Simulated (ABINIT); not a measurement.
# A GW chain in ABINIT: NbAgO3 (Pm-3m), part 2 of 3

How does a plane-wave GW calculation on NbAgO3 (Pm-3m) run from the first input to the gap?

ABINIT 10.8.3.22 (patched build); LDA and many-body steps on it, plane waves. Known limits of the many-body steps: not at the basis limit; d shell near the gap, gap tends to lie low; no spin-orbit coupling; coarse k mesh.

So far. Step 2 (Ground state): The gap is indirect, with the least direct gap 0.20 eV higher.

### 3. Bands along the symmetry lines

Level of this step: DFT, LDA, plane waves, norm-conserving pseudopotentials (ABINIT).

The cheap functional maps the bands first; the places of the edges decide which points the dearer methods must see.

run.abi

```
acell 3*1.0 Angstrom
rprim 
  4.023986000000 0.000000000000 0.000000000000
  0.000000000000 4.023986000000 0.000000000000
  0.000000000000 0.000000000000 4.023986000000
ntypat 3
znucl 41 47 8
natom 5
typat 1 2 3 3 3
xred 
  0.000000000000 0.000000000000 0.000000000000
  0.500000000000 0.500000000000 0.500000000000
  0.500000000000 0.000000000000 0.000000000000
  0.000000000000 0.500000000000 0.000000000000
  0.000000000000 0.000000000000 0.500000000000
pp_dirpath "pseudos"
pseudos "Nb.upf, Ag.upf, O.upf"
ecut 39
iscf -2
irdden 1
kptopt 0
nkpt 50
kpt 
  0.00000000 0.00000000 0.00000000
  0.00000000 0.06250000 0.00000000
  0.00000000 0.12500000 0.00000000
  0.00000000 0.18750000 0.00000000
  0.00000000 0.25000000 0.00000000
  0.00000000 0.31250000 0.00000000
  0.00000000 0.37500000 0.00000000
  0.00000000 0.43750000 0.00000000
  0.00000000 0.50000000 0.00000000
  0.06250000 0.50000000 0.00000000
  0.12500000 0.50000000 0.00000000
  0.18750000 0.50000000 0.00000000
  0.25000000 0.50000000 0.00000000
  0.31250000 0.50000000 0.00000000
  0.37500000 0.50000000 0.00000000
  0.43750000 0.50000000 0.00000000
  0.50000000 0.50000000 0.00000000
  0.43750000 0.43750000 0.00000000
  0.37500000 0.37500000 0.00000000
  0.31250000 0.31250000 0.00000000
  0.25000000 0.25000000 0.00000000
  0.18750000 0.18750000 0.00000000
  0.12500000 0.12500000 0.00000000
  0.06250000 0.06250000 0.00000000
  0.00000000 0.00000000 0.00000000
  0.06250000 0.06250000 0.06250000
  0.12500000 0.12500000 0.12500000
  0.18750000 0.18750000 0.18750000
  0.25000000 0.25000000 0.25000000
  0.31250000 0.31250000 0.31250000
  0.37500000 0.37500000 0.37500000
  0.43750000 0.43750000 0.43750000
  0.50000000 0.50000000 0.50000000
  0.43750000 0.50000000 0.43750000
  0.37500000 0.50000000 0.37500000
  0.31250000 0.50000000 0.31250000
  0.25000000 0.50000000 0.25000000
  0.18750000 0.50000000 0.18750000
  0.12500000 0.50000000 0.12500000
  0.06250000 0.50000000 0.06250000
  0.00000000 0.50000000 0.00000000
  0.50000000 0.50000000 0.50000000
  0.50000000 0.50000000 0.43750000
  0.50000000 0.50000000 0.37500000
  0.50000000 0.50000000 0.31250000
  0.50000000 0.50000000 0.25000000
  0.50000000 0.50000000 0.18750000
  0.50000000 0.50000000 0.12500000
  0.50000000 0.50000000 0.06250000
  0.50000000 0.50000000 0.00000000
istwfk *1
nband 32
nbdbuf 2
tolwfr 1e-08
nstep 40
prtwf 0
prtvol 0
indata_prefix "in"
outdata_prefix "out"
tmpdata_prefix "tmp"
```

Launch:

```bash
$ abinit run.abi > log
```

Numbers of over 12 decimals in the logs are rounded to 6 here.

What it wrote:

```text
.Version 10.8.3.22 of ABINIT. v10.8.2 released Aug 2026.

 Symmetries : space group Pm -3 m (#221); Bravais cP (primitive cubic)
[... echo of the input left out ...]
== DATASET  1 ==================================================================
-   mpi_nproc: 1, omp_nthreads: -1 (-1 if OMP is not activated)

--- !DatasetInfo
iteration_state: {dtset: 1, }
dimensions: {natom: 5, nkpt: 50, mband: 32, nsppol: 1, nspinor: 1, nspden: 1, mpw: 5148, }
cutoff_energies: {ecut:  39.0, pawecutdg:  -1.0, }
electrons: {nelect:   5.00000000E+01, charge:   0.00000000E+00, occopt:   1.00000000E+00, tsmear:   1.00000000E-02, }

 Real(R)+Recip(G) space primitive vectors, cartesian coordinates (Bohr,Bohr^-1):
 R(1)=  7.6042315  0.0000000  0.0000000  G(1)=  0.1315057  0.0000000  0.0000000
 R(2)=  0.0000000  7.6042315  0.0000000  G(2)=  0.0000000  0.1315057  0.0000000
 R(3)=  0.0000000  0.0000000  7.6042315  G(3)=  0.0000000  0.0000000  0.1315057
 Unit cell volume ucvol=  4.3970964E+02 bohr^3
 Angles (23,13,12)=  9.00000000E+01  9.00000000E+01  9.00000000E+01 degrees

 getcut: wavevector=  0.0000  0.0000  0.0000  ngfft=  45  45  45
         ecut(hartree)=     39.000   => boxcut(ratio)=   2.05826

--- Pseudopotential description ------------------------------------------------
- Nb Generated using ONCVPSP code by D. R. Hamann
- 41.00000  13.00000  180309                  znucl, zion, pspdat
12 -1012 2 -1 1640                            pspcod,pspxc,lmax,lloc,mmax
     nproj     2     2     2
  pspatm : epsatm=   15.61732872
         --- l  ekb(1:nproj) -->
             0   12.968753    1.356713
             1    7.783501    0.786085
             2    3.475994    1.080394
 pspatm: atomic psp has been read  and splines computed

- Ag Generated using ONCVPSP code by D. R. Hamann
- 47.00000  19.00000  180309                  znucl, zion, pspdat
12 -1012 2 -1 1484                            pspcod,pspxc,lmax,lloc,mmax
     nproj     2     2     2
  pspatm : epsatm=   27.75151743
         --- l  ekb(1:nproj) -->
[...]
pspatm: atomic psp has been read  and splines computed

- O Generated using ONCVPSP code by D. R. Hamann
-  8.00000   6.00000  201201                  znucl, zion, pspdat
12 -1012 2 -1 926                             pspcod,pspxc,lmax,lloc,mmax
     nproj     2     2     1
  pspatm : epsatm=    6.27558587
         --- l  ekb(1:nproj) -->
[...]
2   -1.033686
 pspatm: atomic psp has been read  and splines computed

--------------------------------------------------------------------------------

================================================================================
 prteigrs : about to open file out_EIG
 Non-SCF case, kpt    1 (  0.00000  0.00000  0.00000), residuals and eigenvalues=
  3.15E-09  8.75E-09  1.01E-09  1.73E-09  3.53E-09  1.18E-09  1.96E-09  4.37E-09
[...]
Non-SCF case, kpt   49 (  0.50000  0.50000  0.06250), residuals and eigenvalues=
[...]
5.0960E-01  5.0960E-01
 Non-SCF case, kpt   50 (  0.50000  0.50000  0.00000), residuals and eigenvalues=
[...]
1.4596E-01  1.5728E-01  1.6389E-01  1.6632E-01  1.9118E-01  1.9118E-01
  2.1416E-01  3.5370E-01  3.5370E-01  3.8152E-01  4.0688E-01  4.4597E-01
  5.0773E-01  5.0773E-01

--- !ResultsGS
iteration_state: {dtset: 1, }
comment   : Summary of ground state results
lattice_vectors:
- [  7.6042315,   0.0000000,   0.0000000, ]
- [  0.0000000,   7.6042315,   0.0000000, ]
- [  0.0000000,   0.0000000,   7.6042315, ]
lattice_lengths: [   7.60423,    7.60423,    7.60423, ]
lattice_angles: [ 90.000,  90.000,  90.000, ] # degrees, (23, 13, 12)
lattice_volume:   4.3970964E+02
convergence: {deltae:  0.000E+00, res2:  0.000E+00, residm:  9.967E-09, diffor:  0.000E+00, }
etotal    :  -2.66940810E+02
entropy   :   0.00000000E+00
fermie    :   2.14156995E-01
cartesian_stress_tensor: null
pressure_GPa: null
xred      :
- [  0.0000E+00,   0.0000E+00,   0.0000E+00, Nb]
- [  5.0000E-01,   5.0000E-01,   5.0000E-01, Ag]
- [  5.0000E-01,   0.0000E+00,   0.0000E+00,  O]
- [  0.0000E+00,   5.0000E-01,   0.0000E+00,  O]
- [  0.0000E+00,   0.0000E+00,   5.0000E-01,  O]
cartesian_forces: null
force_length_stats: {min: null, max: null, mean: null, }

 Integrated electronic density in atomic spheres:
 ------------------------------------------------
 Atom  Sphere_radius  Integrated_density
[...]
================================================================================

 ----iterations are completed or convergence reached----

 Mean square residual over all n,k,spin=   53.223E-10; max=  99.675E-10
 reduced coordinates (array xred) for    5 atoms
[...]
0.000000000000      0.500000000000      0.000000000000
       0.000000000000      0.000000000000      0.500000000000

 cartesian coordinates (angstrom) at end:
    1      0.000000     0.000000     0.000000
    2      2.011993     2.011993     2.011993
    3      2.011993     0.000000     0.000000
    4      0.000000     2.011993     0.000000
    5      0.000000     0.000000     2.011993
 length scales=  1.889726125908  1.889726125908  1.889726125908 bohr
              =  1.000000000000  1.000000000000  1.000000000000 angstroms
 prteigrs : about to open file out_EIG
 Eigenvalues (hartree) for nkpt=  50  k points:
 kpt#   1, nband= 32, wtk=  1.00000, kpt=  0.0000  0.0000  0.0000 (reduced coord)
[...]
kpt#   2, nband= 32, wtk=  1.00000, kpt=  0.0000  0.0625  0.0000 (reduced coord)
[...]
kpt#   3, nband= 32, wtk=  1.00000, kpt=  0.0000  0.1250  0.0000 (reduced coord)
[...]
kpt#  49, nband= 32, wtk=  1.00000, kpt=  0.5000  0.5000  0.0625 (reduced coord)
[...]
kpt#  50, nband= 32, wtk=  1.00000, kpt=  0.5000  0.5000  0.0000 (reduced coord)
[...]
0.13262    0.13262    0.14596    0.15728    0.16389    0.16632    0.19118    0.19118
   0.21416    0.35370    0.35370    0.38152    0.40688    0.44597    0.50773    0.50773

== END DATASET(S) ==============================================================
================================================================================

 -outvars: echo values of variables after computation  --------
            nband          32
             nkpt          50
          spgroup         221
 [... the other variables as echoed above ...]

 Calculation completed.
```

Elapsed: 2.8 min, on 1 MPI rank of Arm Neoverse V1, shared host; peak memory 0.18 GiB.

This step gave:

```yaml
gap: 1.309 eV
k_of_the_valence_top: 0.5, 0.5, 0
k_of_the_conduction_bottom: 0, 0.5, 0
least_direct_gap: 1.513 eV
```

The gap is 1.309 eV, as in the run before at this level.

The electronic bands at the labelled points (eV, zero at the top of the highest filled band):

```csv
point,band 22,band 23,band 24,band 25,band 26,band 27,band 28,band 29
Γ,-1.34,-1.10,-1.10,-1.10,1.46,1.46,1.46,1.50
X,-1.39,-0.27,-0.20,-0.20,1.31,3.77,3.77,4.63
M,-1.30,-0.63,-0.63,0.00,3.80,3.80,4.55,5.24
Γ,-1.34,-1.10,-1.10,-1.10,1.46,1.46,1.46,1.50
R,-1.30,-0.30,-0.30,-0.30,3.14,4.85,4.85,4.85
X,-1.39,-0.27,-0.20,-0.20,1.31,3.77,3.77,4.63
jump to R,-1.30,-0.30,-0.30,-0.30,3.14,4.85,4.85,4.85
M,-1.30,-0.63,-0.63,0.00,3.80,3.80,4.55,5.24
```

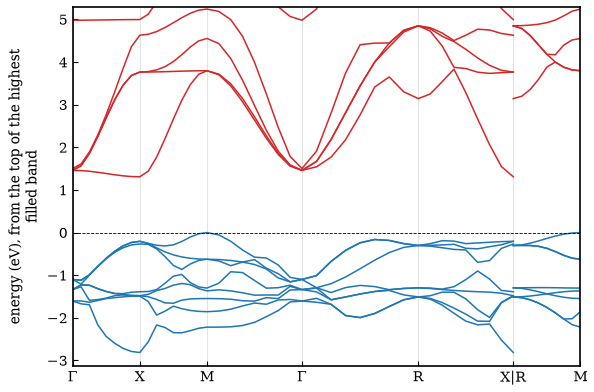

Electronic bands along the path; lines of filled and empty bands in two colours.

### 4. Empty states on the mesh, 2×2×2 mesh, 142 bands

The sums over transitions need many empty states on a uniform mesh; this step solves for them.

run.abi

```
acell 3*1.0 Angstrom
rprim 
  4.023986000000 0.000000000000 0.000000000000
  0.000000000000 4.023986000000 0.000000000000
  0.000000000000 0.000000000000 4.023986000000
ntypat 3
znucl 41 47 8
natom 5
typat 1 2 3 3 3
xred 
  0.000000000000 0.000000000000 0.000000000000
  0.500000000000 0.500000000000 0.500000000000
  0.500000000000 0.000000000000 0.000000000000
  0.000000000000 0.500000000000 0.000000000000
  0.000000000000 0.000000000000 0.500000000000
pp_dirpath "pseudos"
pseudos "Nb.upf, Ag.upf, O.upf"
ecut 39
ngkpt 2 2 2
nshiftk 1
shiftk 0 0 0
kptopt 1
chksymbreak 0
iscf -2
irdden 1
istwfk *1
nband 142
nbdbuf 12
tolwfr 1e-09
nstep 60
prtvol 0
indata_prefix "in"
outdata_prefix "out"
tmpdata_prefix "tmp"
```

Launch:

```bash
$ abinit run.abi > log
```

What it wrote:

```text
.Version 10.8.3.22 of ABINIT. v10.8.2 released Aug 2026.

 Symmetries : space group Pm -3 m (#221); Bravais cP (primitive cubic)
[... echo of the input left out ...]
== DATASET  1 ==================================================================
-   mpi_nproc: 1, omp_nthreads: -1 (-1 if OMP is not activated)

--- !DatasetInfo
iteration_state: {dtset: 1, }
dimensions: {natom: 5, nkpt: 4, mband: 142, nsppol: 1, nspinor: 1, nspden: 1, mpw: 5137, }
cutoff_energies: {ecut:  39.0, pawecutdg:  -1.0, }
electrons: {nelect:   5.00000000E+01, charge:   0.00000000E+00, occopt:   1.00000000E+00, tsmear:   1.00000000E-02, }

 Real(R)+Recip(G) space primitive vectors, cartesian coordinates (Bohr,Bohr^-1):
 R(1)=  7.6042315  0.0000000  0.0000000  G(1)=  0.1315057  0.0000000  0.0000000
 R(2)=  0.0000000  7.6042315  0.0000000  G(2)=  0.0000000  0.1315057  0.0000000
 R(3)=  0.0000000  0.0000000  7.6042315  G(3)=  0.0000000  0.0000000  0.1315057
 Unit cell volume ucvol=  4.3970964E+02 bohr^3
 Angles (23,13,12)=  9.00000000E+01  9.00000000E+01  9.00000000E+01 degrees

 getcut: wavevector=  0.0000  0.0000  0.0000  ngfft=  45  45  45
         ecut(hartree)=     39.000   => boxcut(ratio)=   2.05826

--- Pseudopotential description ------------------------------------------------
- Nb Generated using ONCVPSP code by D. R. Hamann
- 41.00000  13.00000  180309                  znucl, zion, pspdat
12 -1012 2 -1 1640                            pspcod,pspxc,lmax,lloc,mmax
     nproj     2     2     2
  pspatm : epsatm=   15.61732872
         --- l  ekb(1:nproj) -->
             0   12.968753    1.356713
             1    7.783501    0.786085
             2    3.475994    1.080394
 pspatm: atomic psp has been read  and splines computed

- Ag Generated using ONCVPSP code by D. R. Hamann
- 47.00000  19.00000  180309                  znucl, zion, pspdat
12 -1012 2 -1 1484                            pspcod,pspxc,lmax,lloc,mmax
     nproj     2     2     2
  pspatm : epsatm=   27.75151743
         --- l  ekb(1:nproj) -->
[...]
pspatm: atomic psp has been read  and splines computed

- O Generated using ONCVPSP code by D. R. Hamann
-  8.00000   6.00000  201201                  znucl, zion, pspdat
12 -1012 2 -1 926                             pspcod,pspxc,lmax,lloc,mmax
     nproj     2     2     1
  pspatm : epsatm=    6.27558587
         --- l  ekb(1:nproj) -->
[...]
2   -1.033686
 pspatm: atomic psp has been read  and splines computed

--------------------------------------------------------------------------------

================================================================================
 prteigrs : about to open file out_EIG
 Non-SCF case, kpt    1 (  0.00000  0.00000  0.00000), residuals and eigenvalues=
  3.44E-10  1.60E-10  2.39E-10  4.11E-10  3.62E-10  1.28E-10  1.29E-10  1.84E-10
  9.40E-10  5.07E-10  9.30E-10  8.70E-11  4.71E-10  6.54E-10  8.25E-11  1.27E-10
  1.06E-10  1.20E-10  9.53E-10  7.93E-11  1.12E-10  1.32E-10  1.54E-10  2.46E-10
[...]
1.72E-08  8.19E-06  2.25E-06  3.36E-06  9.26E-05  8.36E-07
 -3.0516E+00 -1.8106E+00 -1.7139E+00 -1.7139E+00 -1.7139E+00 -9.3303E-01
 -9.3303E-01 -9.3303E-01 -4.1798E-01 -3.9664E-01 -3.9664E-01  1.0770E-01
[...]
2.9789E+00  2.9789E+00  2.9789E+00  2.9997E+00  3.0027E+00  3.0028E+00
  3.0543E+00  3.0543E+00  3.0588E+00  3.0614E+00
 prteigrs : prtvol=0 or 1, do not print more k-points.

--- !ResultsGS
iteration_state: {dtset: 1, }
comment   : Summary of ground state results
lattice_vectors:
- [  7.6042315,   0.0000000,   0.0000000, ]
- [  0.0000000,   7.6042315,   0.0000000, ]
- [  0.0000000,   0.0000000,   7.6042315, ]
lattice_lengths: [   7.60423,    7.60423,    7.60423, ]
lattice_angles: [ 90.000,  90.000,  90.000, ] # degrees, (23, 13, 12)
lattice_volume:   4.3970964E+02
convergence: {deltae:  0.000E+00, res2:  0.000E+00, residm:  9.974E-10, diffor:  0.000E+00, }
etotal    :  -2.66940810E+02
entropy   :   0.00000000E+00
fermie    :   2.14156995E-01
cartesian_stress_tensor: null
pressure_GPa: null
xred      :
- [  0.0000E+00,   0.0000E+00,   0.0000E+00, Nb]
- [  5.0000E-01,   5.0000E-01,   5.0000E-01, Ag]
- [  5.0000E-01,   0.0000E+00,   0.0000E+00,  O]
- [  0.0000E+00,   5.0000E-01,   0.0000E+00,  O]
- [  0.0000E+00,   0.0000E+00,   5.0000E-01,  O]
cartesian_forces: null
force_length_stats: {min: null, max: null, mean: null, }

 Integrated electronic density in atomic spheres:
 ------------------------------------------------
 Atom  Sphere_radius  Integrated_density
[...]
================================================================================

 ----iterations are completed or convergence reached----

 Mean square residual over all n,k,spin=   36.766E-11; max=  99.738E-11
 reduced coordinates (array xred) for    5 atoms
[...]
0.000000000000      0.500000000000      0.000000000000
       0.000000000000      0.000000000000      0.500000000000

 cartesian coordinates (angstrom) at end:
    1      0.000000     0.000000     0.000000
    2      2.011993     2.011993     2.011993
    3      2.011993     0.000000     0.000000
    4      0.000000     2.011993     0.000000
    5      0.000000     0.000000     2.011993
 length scales=  1.889726125908  1.889726125908  1.889726125908 bohr
              =  1.000000000000  1.000000000000  1.000000000000 angstroms
 prteigrs : about to open file out_EIG
 Eigenvalues (hartree) for nkpt=   4  k points:
 kpt#   1, nband=142, wtk=  0.12500, kpt=  0.0000  0.0000  0.0000 (reduced coord)
[...]
2.77790    2.81049    2.81049    2.82939    2.82939    2.82939    2.87855    2.87855
   2.87855    2.89746    2.89746    2.89746    2.97889    2.97889    2.97889    2.99970
   3.00274    3.00276    3.05434    3.05434    3.05882    3.06138
 prteigrs : prtvol=0 or 1, do not print more k-points.

== END DATASET(S) ==============================================================
================================================================================

 -outvars: echo values of variables after computation  --------
            nband         142
             nkpt           4
          spgroup         221
 [... the other variables as echoed above ...]

 Calculation completed.
```

Elapsed: 97 s, on 1 MPI rank; peak memory 0.11 GiB.

This step gave:

* gap: 1.309 eV
* k of the valence top: 0.5, 0.5, 0
* k of the conduction bottom: 0.5, 0, 0
* least direct gap: 1.513 eV
* k points computed: 4
* lowest point of the top converged band, above the valence top: 70.6544 eV

On this mesh the gap is 1.309 eV.

### 5. Screening, 2×2×2 mesh, 130 bands, screening to 176.9 eV

The RPA dielectric matrix is built and inverted for each q.

This step: RPA screening on LDA, plane waves, norm-conserving pseudopotentials.

run.abi: that of step 4 with these lines changed.

```diff
@@ -23,10 +23,11 @@
 chksymbreak 0
-iscf -2
-irdden 1
 istwfk *1
-nband 142
-nbdbuf 12
-tolwfr 1e-09
-nstep 60
-prtvol 0
+occopt 1
+irdwfk 1
+optdriver 3
+nband 130
+ecuteps 6.5
+inclvkb 2
+awtr 1
+symchi 1
 indata_prefix "in"
```

Launch:

```bash
$ abinit run.abi > log
```

What it wrote:

```text
.Version 10.8.3.22 of ABINIT. v10.8.2 released Aug 2026.

 Symmetries : space group Pm -3 m (#221); Bravais cP (primitive cubic)
[... echo of the input left out ...]
== DATASET  1 ==================================================================
-   mpi_nproc: 1, omp_nthreads: -1 (-1 if OMP is not activated)

--- !DatasetInfo
iteration_state: {dtset: 1, }
dimensions: {natom: 5, nkpt: 4, mband: 130, nsppol: 1, nspinor: 1, nspden: 1, mpw: 5137, }
cutoff_energies: {ecut:  39.0, pawecutdg:  -1.0, }
electrons: {nelect:   5.00000000E+01, charge:   0.00000000E+00, occopt:   1.00000000E+00, tsmear:   1.00000000E-02, }

 SCREENING: Calculation of the susceptibility and dielectric matrices

 Based on a program developped by R.W. Godby, V. Olevano, G. Onida, and L. Reining.
 Incorporated in ABINIT by V. Olevano, G.-M. Rignanese, and M. Torrent.
.Using double precision arithmetic ; gwpc =  8

[... cell and pseudopotentials left out ...]
--------------------------------------------------------------------------------

 ==== K-mesh for the wavefunctions ====
 Number of points in the irreducible wedge :     4
[... list of points left out ...]
 Together with 48 symmetry operations and time-reversal symmetry
 yields     8 points in the full Brillouin Zone.

 ==== Q-mesh for the screening function ====
 Number of points in the irreducible wedge :     4
[... list of points left out ...]
 Together with 48 symmetry operations and time-reversal symmetry
 yields     8 points in the full Brillouin Zone.

 setmesh: FFT mesh size selected  =    32x   32x   32
          total number of points  =        32768

 vcoul_init : cutoff-mode = AUXILIARY_FUNCTION
 q-points for optical limit:   1
     1)      0.000010    0.000020    0.000030

- screening: taking advantage of time-reversal symmetry
- Maximum band index for partially occupied states nbvw = 25
- Remaining bands to be divided among processors   nbcw = 105
- Number of bands treated by each node ~105

 Number of electrons calculated from density =   50.0000; Expected =   50.0000
 average of density, n =  0.113711
 r_s =    1.2805
 omega_plasma =   32.5280 [eV]

 calculating chi0 at frequencies [eV] :
  1    0.000000E+00    0.000000E+00
  2    0.000000E+00    3.252802E+01

--------------------------------------------------------------------------------
  q-point number  1        q = ( 0.000000, 0.000000, 0.000000) [r.l.u.]
--------------------------------------------------------------------------------
[... chi0 elements left out ...]
 For q-point:  0.000010 0.000020 0.000030
  dielectric constant =  18.3022
  dielectric constant without local fields =  19.3074

  Average fulfillment of the sum rule on Im[epsilon] for q-point    1 :     59.71  [%]
[... wings left out ...]
  q-point number  2        q = ( 0.500000, 0.000000, 0.000000) [r.l.u.]
--------------------------------------------------------------------------------
[... chi0 elements left out ...]
  Average fulfillment of the sum rule on Im[epsilon] for q-point    2 :     67.49  [%]

 [... 2 further q-points ...]
```

It took 70 s on 1 MPI rank; peak memory 0.39 GiB.

Numbers from this step:

* ε∞ with local fields, on this mesh, along the program's q direction: 18.30
* the same without local fields: 19.31
* plasma frequency: 32.53 eV
* plane waves in the screening matrix: 365

Local fields lower ε∞ by 5 %. On a Γ-centred mesh this coarse the value itself is usually too large, while a short band sum pulls it down.

(Continued in part 3 of 3.)

[Paths, hosts, dates, memory and timing lines, banners, echoed tables and standing remarks are left out of the program output.]

[Logs are printed without paths, hosts, clocks, repeated set-up lines and the standing remarks that a program may print on its own settings, such as how far it seeks lower states.]

[Runs of the session that timed out or met a known fault of the program may be left out.]

[Hosts, paths, dates, database ids (printed as entryN), source tags and the programs' standing remarks are cut or masked in the printed files.]

[G0W0 gaps are taken among the corrected bands and points alone; a level outside them can change the order at an edge.]

[Where the unnamed code stands beside ABINIT at settings called matched, ABINIT's density can come from a denser mesh and the files from another edition; pairs whose starting gaps differed by over 0.03 eV were left out, so agreement reads better than it is.]
